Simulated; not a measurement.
# Lattice vibrations of ZnS along high-symmetry lines

ZnS in the cubic space group F4̄3m, with a = 5.444 Å. The plot shows phonons computed with PBE by linear response on a 4 × 4 × 4 mesh of wavevectors (a plane-wave cutoff of 420 eV and 12 × 12 × 12 k-points), at the computed lattice constants. Acoustic and optical branches have colours of their own. The density of states is smoothed a little.

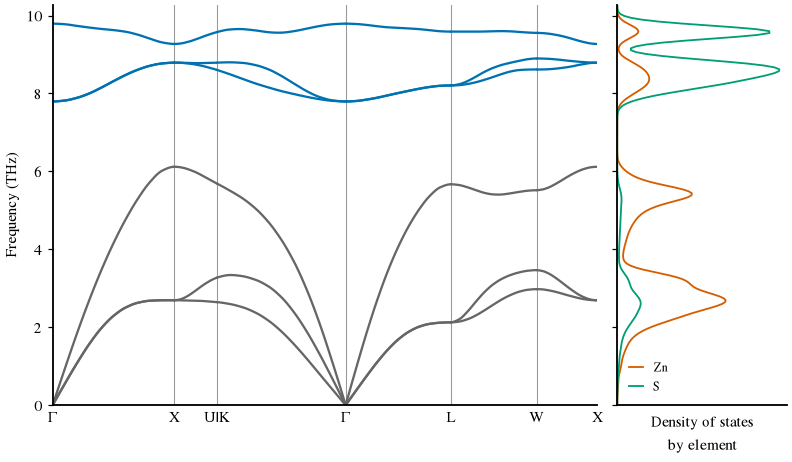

A gap from 6.12 to 7.79 THz parts the acoustic from the optical branches. Zn has most of the kinetic energy under the gap (about 85 %), S over it (about 85 %). The slopes of the acoustic branches next to Γ give speeds of sound towards X of 3.0 km/s for the two transverse waves and 5.1 km/s for the longitudinal one. Along Γ–X, for example, the two lowest branches coincide: they are the transverse acoustic pair, which reaches 2.69 THz at X. The LO–TO splitting is included. It puts the highest mode at Γ, approached from X, at 9.79 THz; without it all modes there would lie at 7.80 THz or below.

Cost of the run (DFPT phonons, PBE, ZnS, 2 atoms, k-mesh 12×12×12, cutoff 420 eV, q-mesh 4×4×4): 3.1 min of wall time on 4 threads of Arm Neoverse V2, shared host.
